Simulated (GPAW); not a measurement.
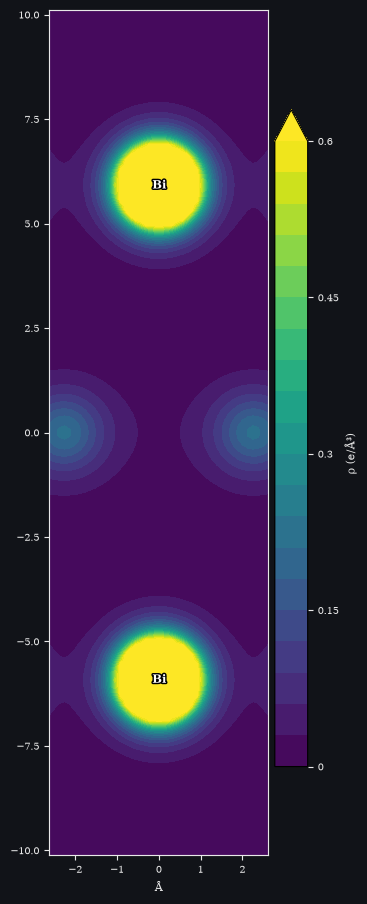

Figure 1: Bi (slab). Valence pseudo-density on the (100) plane of the calculation cell, a cut from vacuum to vacuum.

Theory: GPAW Kohn-Sham DFT of a periodic cell, optPBE-vdW, GPAW PAW data sets (gpaw-data 1.2.1) (GPAW 26.7.0).

The density is the valence pseudo-density of a PAW calculation; it isn't the true density close to the nuclei.

Question: What does the map show?

Answer:
- The plane passes through Bi nuclei.
- The density dies away to nearly zero in the vacuum.

The GPAW run behind this (3 atoms in its input) took 88 s (wall time) on one thread of Arm Neoverse V2. The host was shared with other jobs.
